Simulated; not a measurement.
## LuAsO4 (I4_1/amd):V_O-H, thermodynamic levels from a 24-atom cell

Charge states of V_O-H in LuAsO4 (I4_1/amd), set against the band edges. Model: a cell of 24 host atoms with 1 O taken out and 1 H put in.

Method: place-levels on LDA runs: charge-transition levels and formation energies with image-charge correction and potential alignment at the atomic sites; PAW set soft_1.

**1. Starting point**

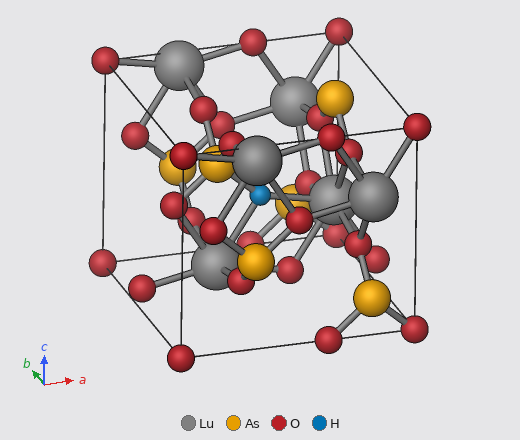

The starting structure, seen slightly off an axis (lutetium grey, arsenic orange, oxygen red, hydrogen blue). Bonds to atoms that aren't drawn are left out. Some periodic images of atoms are drawn too.

The cell holds 24 atoms: 4 Lu, 4 As, 15 O and 1 H. Cell: a = 6.870 Å, b = 6.870 Å, c = 6.169 Å, α = 90.0°, β = 90.0°, γ = 90.0°. It derives from LuAsO4 (space group I4_1/amd). Nearest the centre at fractional (0.184, 0.500, 0.570): H24 at 0.01 Å, As5 at 1.68 Å, Lu2 at 2.21 Å, Lu3 at 2.34 Å, O12 at 2.53 Å, O22 at 2.57 Å, O20 at 2.85 Å, O18 at 2.85 Å.

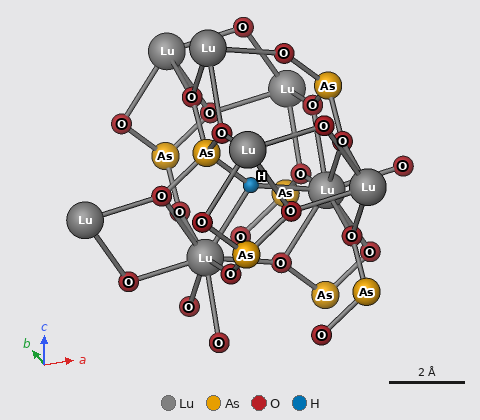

The atoms within 5 Å of the centre.

The host's dielectric constants go in as inputs: (3.56, 3.56, 4.07) for the electrons alone, (9.12, 9.12, 10.40) with the ions, computed on the host (DFPT, PBEsol, on the LDA cell), and a cell off the functional's own equilibrium shifts the ionic part.

The cell's shortest repeat is 6.2 Å.

**2. Charge states**

A transition level is the Fermi level at which two charge states cost the same, so each charge needs its own total energy, at its own relaxed structure.

The atoms start from small random displacements, which break the site symmetry. Forces are taken at one point at (¼, ¼, ¼). The cell holds 1 electron fewer than the neutral one, with a uniform background that keeps it neutral on the whole.

The sampling was tested on the host first: at the k-points planned (1x1x1 shifted 0.25 0.25 0.25) its energy lies -0.002 eV an atom from the dense-mesh value, under the bound of 0.02 eV set for this test; that bounds the host's error, not the defect's.

One state's input; the others differ in charge, spin, start and seed, and in occupations where the table says so.

Input file qp1.relax/input.yaml:

```yaml
crystal:
  lattice:
    - [6.86963235, 0.0, 0.0]
    - [0.0, 6.86963235, 0.0]
    - [0.0, 0.0, 6.16900656]
  atoms:
    - { symbol: Lu, position: [0.0, 0.0, 0.0] }
    - { symbol: Lu, position: [0.5, 0.5, 0.5] }
    - { symbol: Lu, position: [0.0, 0.5, 0.25] }
    - { symbol: Lu, position: [0.5, 0.0, 0.75] }
    - { symbol: As, position: [0.0, 0.5, 0.75] }
    - { symbol: As, position: [0.5, 0.0, 0.25] }
    - { symbol: As, position: [0.0, 0.0, 0.5] }
    - { symbol: As, position: [0.5, 0.5, 0.0] }
    - { symbol: O, position: [0.0, 0.18394508, 0.31995987] }
    - { symbol: O, position: [0.5, 0.68394508, 0.81995987] }
    - { symbol: O, position: [0.31605492, 0.0, 0.06995987] }
    - { symbol: O, position: [0.81605492, 0.5, 0.56995987] }
    - { symbol: O, position: [0.18394508, 0.5, 0.56995987] }
    - { symbol: O, position: [0.68394508, 0.0, 0.06995987] }
    - { symbol: O, position: [0.0, 0.81605492, 0.31995987] }
    - { symbol: O, position: [0.5, 0.31605492, 0.81995987] }
    - { symbol: O, position: [0.18394508, 0.0, 0.68004013] }
    - { symbol: O, position: [0.68394508, 0.5, 0.18004013] }
    - { symbol: O, position: [0.0, 0.31605492, 0.93004013] }
    - { symbol: O, position: [0.5, 0.81605492, 0.43004013] }
    - { symbol: O, position: [0.0, 0.68394508, 0.93004013] }
    - { symbol: O, position: [0.5, 0.18394508, 0.43004013] }
    - { symbol: O, position: [0.31605492, 0.5, 0.18004013] }
    - { symbol: O, position: [0.81605492, 0.0, 0.68004013] }
  supercell: [1, 1, 1]
  defects:
    - { vacancy: 12 }
    - { interstitial: { symbol: H, position: [0.184974, 0.5, 0.569797] } }
total_charge: 1
basis:
  ecutwfc: 420
  xc_grid: 2
hamiltonian:
  xc: lda
  pseudopotentials: { kind: paw, paw: { folder: soft_1 }, xc_functional: pbe }
kpoints:
  mp_grid: { grid: [1, 1, 1], shift: [0.25, 0.25, 0.25] }
scf:
  occupations: { method: fixed }
  max_iter: 60
output:
  forces: true
  charged_corrections:
    epsilon: [3.56, 3.56, 4.07]
    static_epsilon: [9.12, 9.12, 10.4]
    defect_position: [0.183945, 0.5, 0.56996]
relax:
  f_tol: 0.02
  max_steps: 80
  random_displacement: { seed: 1871 }
checkpoint:
  write: "../qp1.relax.run"
  compress: false
  write_wavefunctions: true
  write_every: 100000
```

Launch:

```bash
$ dft run input.yaml --threads 4 --pin off --max-ram 15073MiB --backend cpu --events-out ev --progress --plain --runs-dir out
```

The relaxed structure is kept and the sampling changed to a 2×2×2 shifted mesh.

The run of this state that the levels use, under LDA:

Input file qp1.point/input.yaml:

```yaml
crystal:
  checkpoint: "../qp1.relax.run"
  host: checkpoint
total_charge: 1
basis:
  ecutwfc: 420
  xc_grid: 2
hamiltonian:
  xc: lda
  pseudopotentials: { kind: paw, paw: { folder: soft_1 }, xc_functional: pbe }
kpoints:
  mp_grid: { grid: [2, 2, 2], shift: [0.5, 0.5, 0.5] }
scf:
  occupations: { method: fermi_dirac, width: 0.01 }
  max_iter: 60
output:
  forces: true
  eigenvalues: true
  charged_corrections:
    epsilon: [3.56, 3.56, 4.07]
    static_epsilon: [9.12, 9.12, 10.4]
    defect_position: [0.183945, 0.5, 0.56996]
  eigenstates: { localisation: true }
  populations: true
  band_densities: [{ bands: [v1, v1] }, { bands: [c1, c1] }]
  write_density: true
  write_potential: true
  volumetric_format: npy
  elf: true
checkpoint:
  write: "../qp1.point.run"
  compress: false
  write_wavefunctions: false
  write_every: 100000
```

Relaxations under LDA at one point at (¼, ¼, ¼); times on 4 threads of Arm Neoverse V2, shared host:

```tsv
charge	moment (μB)	occupations	outcome	steps	largest displacement against the far atoms (Å)	time
0	1	fixed	converged	13	0.44	47 s
+1	0	fixed	converged	9	0.38	19 s
+2	1	fixed	not converged	-	-	14 s
+2	1	fermi-dirac	converged	8	0.36	63 s
```

Single points under LDA at a 2×2×2 shifted mesh; times on 4 threads of Arm Neoverse V2, shared host:

```tsv
charge	moment (μB)	occupations	outcome	time
0	1	fermi-dirac	converged	37 s
+1	0	fermi-dirac	converged	16 s
+2	1	fermi-dirac	converged	47 s
```

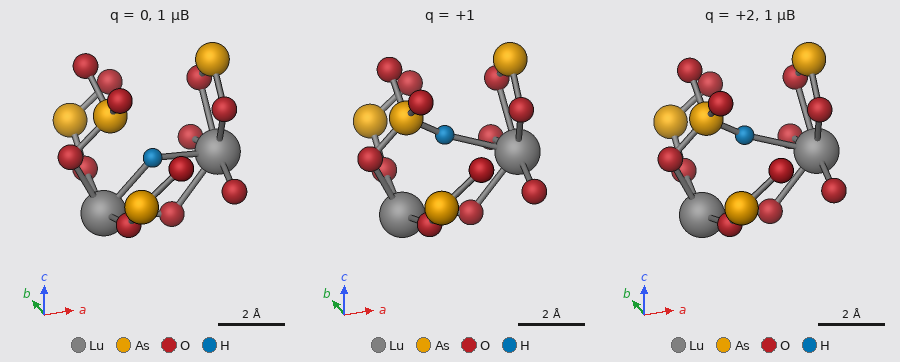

The structures near the centre after relaxation with LDA, by charge.

Distances (Å) from the ideal centre to the nearest atoms after relaxation with LDA:

```tsv
charge	moment (μB)	1.	2.	3.	4.	5.	6.
0	1	H 0.43	As 1.58	Lu 2.36	O 2.42	Lu 2.44	O 2.53
+1	0	H 0.37	As 1.67	Lu 2.37	O 2.42	O 2.46	Lu 2.50
+2	1	H 0.36	As 1.65	Lu 2.38	O 2.41	O 2.43	Lu 2.51
```

**3. Levels against the band edges, LDA, a 2×2×2 shifted mesh**

A charged cell interacts with its images and the background, and its potential has another zero than the host's. place-levels removes the first by a point-charge model, screened by the static dielectric constant since the ions have relaxed around the charge, and the second by comparing potentials at atoms far from the defect.

The host is a run of the defect-free crystal in the same cutoffs, grids and k-points, so that basis and sampling errors cancel in part in the differences. Its band edges come from a run of the primitive cell that searches the zone for them. Chemical potentials are energies per atom of O (O2 molecule) and H (H2 molecule), run with the same functional and cutoff.

Input file levels.point.yaml:

```yaml
host:
  run: host.point.run
  levels_from: { run: edges.point.run }
states: [q0_M1.point.run, qp1.point.run, qp2_M1.point.run]
geometry_from:
  q0_M1.point.run: q0_M1.relax.run
  qp1.point.run: qp1.relax.run
  qp2_M1.point.run: qp2_M1.relax_smeared.run
  host.point.run: host.relax.run
chemical_potentials:
  O:
    energy: -552.363738
    dataset: <sha256 of the dataset>
  H:
    energy: -15.478537
    dataset: "<sha256 of the dataset>"
epsilon: [3.56, 3.56, 4.07]
static_epsilon: [9.12, 9.12, 10.4]
vertical:
  - { from: qp1.point.run, to: qp1.point_neutral.run }
  - { from: qp2_M1.point.run, to: qp2_M1.point_neutral.run }
```

Launch:

```bash
$ dft place-levels levels.point.yaml -- --threads 4 --pin off --max-ram 15073MiB
```

Numbers of over 12 decimals in the logs are rounded to 6 here.

What it wrote:

```text
[... repeated set-up lines and file paths are left out, and long positions are rounded to six places ...]
(+2/+1) 0.000 eV above the valence edge (-0.242 eV without the band-filling correction), 3.959 eV under the conduction edge
(+1/0) 3.039 eV above the valence edge, 0.920 eV under the conduction edge
formation energy of charge +2: +1.689 eV with the Fermi level at the valence edge
formation energy of charge +1: +1.689 eV with the Fermi level at the valence edge
formation energy of charge 0: +4.729 eV with the Fermi level at the valence edge
vertical +1 to 0: no energy, since no alignment is typed
  the change from vertical[0].from (qp1.point.run) to vertical[0].to (qp1.point_neutral.run): by its potential at epsilon [3.56, 3.56, 4.07] it stands at 0.179 0.508 0.646, with an rms radius of about 2.4 Å (1.8 0.7 1.5 Å across the planes of the cell's [...]
vertical +2 to 0: no energy, since no alignment is typed
  the change from vertical[1].from (qp2_M1.point.run) to vertical[1].to (qp2_M1.point_neutral.run): by its potential at epsilon [3.56, 3.56, 4.07] it stands at 0.246 0.509 0.628, with an rms radius of about 3.6 Å (2.2 2.2 1.9 Å across the planes of the cell's [...]
  edges by lda of host.levels_from (edges.point.run), its mesh sampled to repeats of 34.52 Å (the valence edge +0.145 eV and the conduction edge -1.087 eV from those of the host's own run), gap 3.959 eV; the host is sampled to repeats of 18.47 Å
  the defect's cells are sampled to repeats of 18.47 Å, like sampling
  charge +2: -85448.3443 eV with its correction of +0.219 eV, at epsilon [9.12, 9.12, 10.4], aligned at sites: -0.5310 eV, mean over 12 atomic sites at or beyond 3.08 Å from the host's site at [0.1839, 0.5003, 0.5702] by the defect at [0.1839, 0.5000, [...]
  states[2] (qp2_M1.point.run): levels filled in part (TS 0.006 eV): its energy is of no whole electron's
  charge +1: -85440.2499 eV with its correction of +0.225 eV, at epsilon [9.12, 9.12, 10.4], aligned at sites: -0.0955 eV, mean over 12 atomic sites at or beyond 3.08 Å from the host's site at [0.1839, 0.5003, 0.5702] by the defect at [0.1839, 0.5000, [...]
  charge 0: +0.000 eV for its dipole among its images, +0.000 omitted
  of states[2] (qp2_M1.point.run): it parts from the run at its places by a charge that spreads by about 2.2 Å along one vector (1.2 Å or more is wide), by its potential at epsilon [3.56, 3.56, 4.07], taken for that of held ions (one typed too small widens [...]
  of states[1] (qp1.point.run): it parts from the run at its places by a charge that spreads by about 1.8 Å along one vector (1.2 Å or more is wide), by its potential at epsilon [3.56, 3.56, 4.07], taken for that of held ions (one typed too small widens it), [...]
  of states[0] (q0_M1.point.run): its displacements don't fall off away from the defect: farther atoms stand 0.044 Å off the host's places. [...]
  of vertical[0].from (qp1.point.run): its displacements don't fall off away from the defect: farther atoms stand 0.05 Å off the host's places. [...]
  of vertical[0].to (qp1.point_neutral.run): its displacements don't fall off away from the defect: farther atoms stand 0.05 Å off the host's places. [...]
  vertical[1].from (qp2_M1.point.run): levels filled in part (TS 0.006 eV): its energy is of no whole electron's
  of vertical[1].from (qp2_M1.point.run): its displacements don't fall off away from the defect: farther atoms stand 0.058 Å off the host's places. [...]
  of vertical[1].to (qp2_M1.point_neutral.run): its displacements don't fall off away from the defect: farther atoms stand 0.058 Å off the host's places. [...]
```

It took 0.24 s on 4 threads of Arm Neoverse V2, shared host.

Under LDA the gap is 3.96 eV, (+2/+1) 0.00 (with band filling), (+1/0) 3.04 eV.

Levels between the charges placed, in eV above the valence top:

```tsv
	gap (eV)	(+2/+1)	(+1/0)
LDA	3.96	0.00	3.04
```

Corrections by state:

```tsv
charge	moment (μB)	image terms and alignment (eV)	band filling (eV)	ε used	over the lowest of its charge, as the program ranks them, band filling apart (eV)
+2	1.0	0.219	-0.242	principal values (9.12, 9.12, 10.40)	0.000
+1	0.0	0.225	-	principal values (9.12, 9.12, 10.40)	0.000
0	1.0	0.000	-	-	0.000
```

The charged structures listed were also run neutral, and place-levels reads from each pair, by the potential or the spins, how wide the charge is by which they differ; that can be the carrier of either run.

```tsv
charge	rms radius (Å)	spread where it is widest against the cell (Å)	wide from (Å)	reading
+2	3.6	2.20	1.19	wide
+1	2.4	1.75	1.19	wide
```

The neutral runs of these pairs need not share the spin of the lowest neutral state, and very wide values only mean spread over the cell.

From the program's caveats on the states, each cut to its opening words:

- charge +2 (1 μB): it parts from the run at its places by a charge that spreads by about 2.2 Å along one vector (1.2 Å or more is wide), by its potential at epsilon [3.56, 3.56, [...]
- charge +2 (1 μB): a band-filling correction moves a carrier to the host's band edge, which changes its energy by -0.242 eV
- charge +2 (1 μB): its alignment with the host at atomic sites is doubtful: the mean over the far sites moves by +0.1457 eV from their farther parts to their nearer, more than [...]
- charge +2 (1 μB): its displacements don't fall off away from the defect: farther atoms stand 0.058 Å off the host's places
- charge +1: it parts from the run at its places by a charge that spreads by about 1.8 Å along one vector (1.2 Å or more is wide), by its potential at epsilon [3.56, 3.56, [...]
- charge +1: its alignment with the host at atomic sites is doubtful: the mean over the far sites moves by +0.1206 eV from their farther parts to their nearer, more than [...]
- charge +1: the far atoms show a dipole or second moment of the defect's charge, for which the correction takes or leaves out 0.096 eV: further moments aren't read, and [...]
- charge +1: its displacements don't fall off away from the defect: farther atoms stand 0.05 Å off the host's places
- charge 0 (1 μB): its displacements don't fall off away from the defect: farther atoms stand 0.044 Å off the host's places
- charge 0 (1 μB): it set out from the moments of a save, which an earlier run chose

Chemical potentials of the elements' reference phases, run alike. Formation energies (elemental references), with the Fermi level at the valence top and at the conduction bottom (gap 3.96 eV):

```tsv
charge	at valence top (eV)	at conduction bottom (eV)	correction included (eV)
+2	1.69	9.61	-0.02
+1	1.69	5.65	0.22
0	4.73	4.73	0.00
```

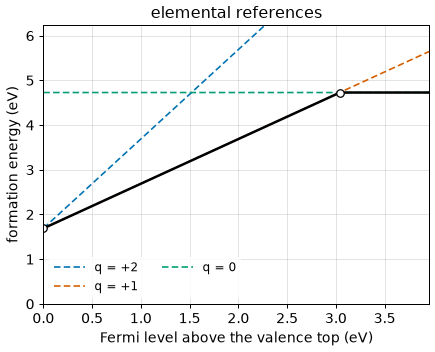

Formation energy against Fermi level; the thick line follows the lowest charge state and circles mark the transition levels.

Charge transition levels, in eV, zero at the valence-band top of the host:

```tsv
	conduction bottom	valence top
V_O-H	3.96	0.00
```

```tsv
	level	energy (eV)
V_O-H	(+2/+1)	0.00
V_O-H	(+1/0)	3.04
```

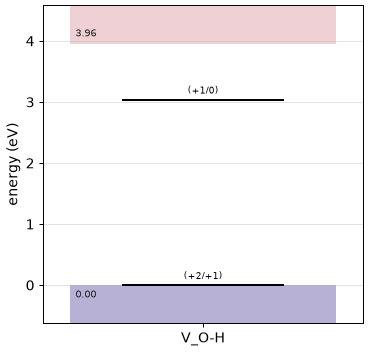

Charge transition levels. Shaded: valence and conduction bands.

**4. Placing the levels, LDA, threads 1**

qp1.s0/input.yaml, as its differences from qp1.point/input.yaml of step 2:

```diff
@@ -22,11 +22,4 @@
     defect_position: [0.183945, 0.5, 0.56996]
-  eigenstates: { localisation: true }
-  populations: true
-  band_densities: [{ bands: [v1, v1] }, { bands: [c1, c1] }]
-  write_density: true
-  write_potential: true
-  volumetric_format: npy
-  elf: true
 checkpoint:
-  write: "../qp1.point.run"
+  write: "../qp1.s0.run"
   compress: false
```

It took 50 s on 1 thread; peak memory 0.61 GiB.

Input file levels.s0.yaml:

```yaml
host:
  run: host.s0.run
  levels_from: { run: edges.s0.run }
states: [q0_M1.s0.run, qp1.s0.run, qp2_M1.s0.run]
geometry_from:
  q0_M1.s0.run: q0_M1.relax.run
  qp1.s0.run: qp1.relax.run
  qp2_M1.s0.run: qp2_M1.relax_smeared.run
  host.s0.run: host.relax.run
```

Launch:

```bash
$ dft place-levels levels.s0.yaml -- --threads 1 --pin off --max-ram 15073MiB
```

What it wrote:

```text
[...]
(+1/0) 3.039 eV above the valence edge, 0.920 eV under the conduction edge
  edges by lda of host.levels_from (edges.s0.run), its mesh sampled to repeats of 34.52 Å (the valence edge +0.145 eV and the conduction edge -1.087 eV from those of the host's own run), gap 3.959 eV; the host is sampled to repeats of 18.47 Å
[... the lines on each state left out ...]
```

Wall time 0.15 s (1 thread).

Under LDA the gap is 3.96 eV, (+2/+1) 0.00 (with band filling), (+1/0) 3.04 eV; the stage before (LDA) gave a gap of 3.96 eV and levels within 0.00 eV of these.

**5. Levels against the band edges, LDA, threads 2**

qp1.s1/input.yaml, as its differences from qp1.s0/input.yaml of step 4:

```diff
@@ -23,3 +23,3 @@
 checkpoint:
-  write: "../qp1.s0.run"
+  write: "../qp1.s1.run"
   compress: false
```

It took 26 s on 2 threads; peak memory 0.76 GiB.

Input file levels.s1.yaml:

```yaml
host:
  run: host.s1.run
  levels_from: { run: edges.s1.run }
states: [q0_M1.s1.run, qp1.s1.run, qp2_M1.s1.run]
geometry_from:
  q0_M1.s1.run: q0_M1.relax.run
  qp1.s1.run: qp1.relax.run
  qp2_M1.s1.run: qp2_M1.relax_smeared.run
  host.s1.run: host.relax.run
```

Launch:

```bash
$ dft place-levels levels.s1.yaml -- --threads 2 --pin off --max-ram 15073MiB
```

What it wrote:

```text
[...]
(+1/0) 3.039 eV above the valence edge, 0.920 eV under the conduction edge
[...]
[... the lines on each state left out ...]
```

The job ended after 0.15 s (2 threads).

Under LDA the gap is 3.96 eV, (+2/+1) 0.00 (with band filling), (+1/0) 3.04 eV; the stage before (LDA) gave a gap of 3.96 eV and levels within 0.00 eV of these.

**6. place-levels, LDA, threads 4**

qp1.s2/input.yaml, as its differences from qp1.s1/input.yaml of step 5:

```diff
@@ -23,3 +23,3 @@
 checkpoint:
-  write: "../qp1.s1.run"
+  write: "../qp1.s2.run"
   compress: false
```

The job ended after 14 s (4 threads; peak memory 1.1 GiB).

Input file levels.s2.yaml:

```yaml
host:
  run: host.s2.run
  levels_from: { run: edges.s2.run }
states: [q0_M1.s2.run, qp1.s2.run, qp2_M1.s2.run]
geometry_from:
  q0_M1.s2.run: q0_M1.relax.run
  qp1.s2.run: qp1.relax.run
  qp2_M1.s2.run: qp2_M1.relax_smeared.run
  host.s2.run: host.relax.run
```

Launch:

```bash
$ dft place-levels levels.s2.yaml -- --threads 4 --pin off --max-ram 15073MiB
```

What it wrote:

```text
[...]
(+1/0) 3.039 eV above the valence edge, 0.920 eV under the conduction edge
[...]
[... the lines on each state left out ...]
```

Run time: 0.15 s. Hardware: 4 threads.

Under LDA the gap is 3.96 eV, (+2/+1) 0.00 (with band filling), (+1/0) 3.04 eV; the stage before (LDA) gave a gap of 3.96 eV and levels within 0.00 eV of these.

(Part 1 of 2 ends here.)

[Logs are printed without paths, hosts, clocks, repeated set-up lines and the standing remarks that a program may print on its own settings, such as how far it seeks lower states.]

[Hosts, paths, dates, database ids (printed as entryN), source tags and the programs' standing remarks are cut or masked in the printed files.]

[Where a table of states has a column of steps, it counts the stored structures, which are thinned; the runs took as many ionic steps or more.]

[A defect's name tells the site on which it was built; relaxed atoms can leave that site.]

[For some hosts the program warned that the k-mesh of the response run may be too coarse for force constants and the static dielectric constant; such warnings are not shown here.]
